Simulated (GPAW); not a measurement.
Consider SnP (I4mm).

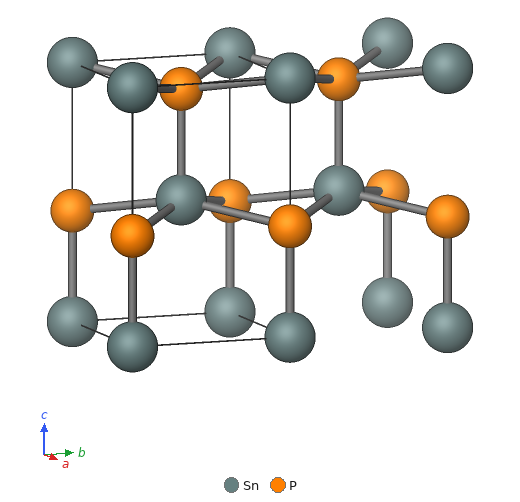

The structure (tin teal, phosphorus orange). 1×2×1 conventional cells are drawn. Some periodic images of atoms are drawn too.

```cif
data_structure
_symmetry_space_group_name_H-M 'P 1'
_symmetry_Int_Tables_number 1
_cell_length_a 4.0284
_cell_length_b 4.0284
_cell_length_c 4.0284
_cell_angle_alpha 123.216
_cell_angle_beta 123.216
_cell_angle_gamma 84.515
_cell_volume 43.76
loop_
_atom_site_label
_atom_site_type_symbol
_atom_site_fract_x
_atom_site_fract_y
_atom_site_fract_z
_atom_site_occupancy
Sn1 Sn 0.00000 0.00000 0.00000 1
P2 P 0.42800 0.42800 0.00000 1
```

Absorber: atom 1, with 1 P at 2.55 Å and 4 P at 2.74 Å (distorted square pyramidal, site symmetry 4mm). Method: GPAW, LDA, excited-electron core hole (neutral cell), 8-atom cell with 5.4 Å between holes, 5×5×5 k points, dipole transitions, Gaussian full width 8.49 eV.

What does the Sn K edge look like?

Main maxima up to 26 eV above the zero (height): 4.4 eV (1.25). A K edge sees empty p states on the absorber. 

The Sn K spectrum (energy from the lowest empty level; intensity scaled to a mean of 1 over the first 20 eV; polarised curves are means over the symmetry-equivalent atoms):

```
E (eV)  isotropic  ε ⊥ c  ε ∥ c
  -2.0       0.49   0.49   0.48
  -0.5       0.74   0.75   0.73
   1.0       0.99   0.99   0.97
   2.5       1.16   1.18   1.14
   4.0       1.24   1.26   1.21
   5.5       1.23   1.25   1.18
   7.0       1.16   1.18   1.11
   8.5       1.07   1.08   1.04
  10.0       0.99   0.99   0.98
  11.5       0.93   0.93   0.94
  13.0       0.90   0.89   0.91
  14.5       0.88   0.87   0.88
  16.0       0.86   0.86   0.85
  17.5       0.83   0.84   0.82
  19.0       0.81   0.80   0.82
  20.5       0.79   0.76   0.83
  22.0       0.77   0.73   0.87
  23.5       0.78   0.71   0.91
  25.0       0.79   0.71   0.93
  26.5       0.80   0.74   0.92
  28.0       0.81   0.77   0.88
  29.5       0.80   0.80   0.82
```

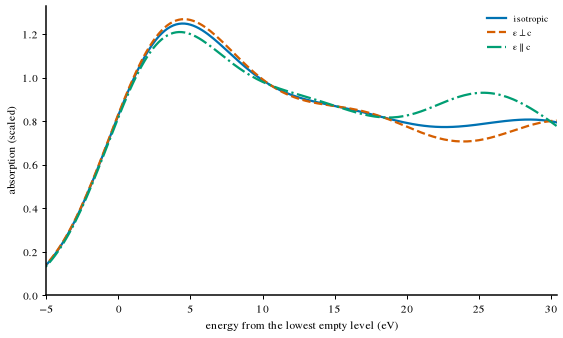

The Sn K edge.

The script folds with a Gaussian, whereas the core hole's own line is a Lorentzian, so the onset is too steep and the first peak too high. The primitive cell holds an odd number of electrons, so a spin-paired run has to come out metallic; that is right for a metal, but some such compounds are magnetic or distorted insulators. The holes are only 5.4 Å apart, so the shape is probably not converged with cell size; no larger cell was run here. The structure is a published determination, not relaxed.

Run times and hardware (GPAW, LDA, SnP, cutoff 430 eV), all on 4 MPI ranks of Intel Xeon Platinum 8488C (Sapphire Rapids), shared host:

| run | atoms | k-mesh | spectrum's k-mesh | empty bands | core hole | wall time |
| --- | --- | --- | --- | --- | --- | --- |
| SCF | 2 | 9×9×9 | – | – | – | 6.9 s |
| core-level spectrum | 8 | 5×5×5 | 5×5×5 | 107 | XCH | 61 s |

[Banner, clock and machine lines of the logs are left out without a mark of their own.]

[Logs are printed without paths, hosts, clocks, repeated set-up lines and the standing remarks that a program may print on its own settings, such as how far it seeks lower states.]

[Hosts, paths, dates, database ids (printed as entryN), source tags and the programs' standing remarks are cut or masked in the printed files.]

[Lists of maxima count a maximum above −3 eV only where it reaches 4 % of the highest in the window and stands out from its surroundings by 2 % of it (1.5 % where it reaches 55 %); shoulders and weaker maxima are passed over, and of the rest the first, up to two pre-edge ones and the few strongest are named.]
